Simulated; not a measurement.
# Optical absorption of Pb₂Bi₂Te₂S₃ by LDA, r²SCAN and PBE

Pb₂Bi₂Te₂S₃, trigonal, space group P3̄m1 (No. 164), a = 4.258 Å and c = 16.943 Å. The same cell was run with LDA, r²SCAN and PBE on 6 × 6 × 2 k-points, from independent transitions between the bands. The plot shows ε₂ for a field along the optic axis.

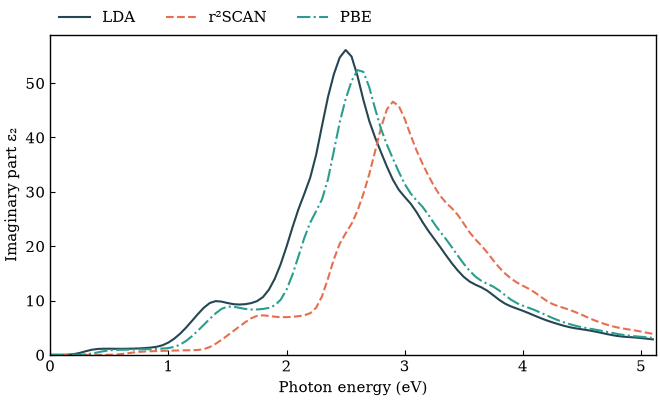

| functional | smallest vertical gap (eV) | ε∞, field along the optic axis | one peak of ε₂ (eV) |
| --- | --- | --- | --- |
| LDA | 0.27 | 21.61 | 2.5 |
| r²SCAN | 0.63 | 16.14 | 2.9 |
| PBE | 0.38 | 19.44 | 2.6 |

r²SCAN opens the widest vertical gap, 0.63 eV, 0.36 eV more than LDA, and has the lowest ε∞. Small bumps can be left over from the k-mesh. Local fields are left out. These functionals as a rule give too small a gap, while the missing spin–orbit coupling, sizeable for Bi, Pb and Te, as a rule widens it.

Values given without a source come from calculations.

Measured cost of the runs behind these results (SCF and optical response, Bi2Te2Pb2S3, 9 atoms, k-mesh 6×6×2, dense mesh 6×6×2), all on 4 threads of Intel Xeon 6975P-C (Granite Rapids), shared host:

| level | cutoff | wall time |
| --- | --- | --- |
| PBE | 420 eV | 87 s |
| LDA | 420 eV | 92 s |
| r2SCAN | 500 eV | 1.9 min |
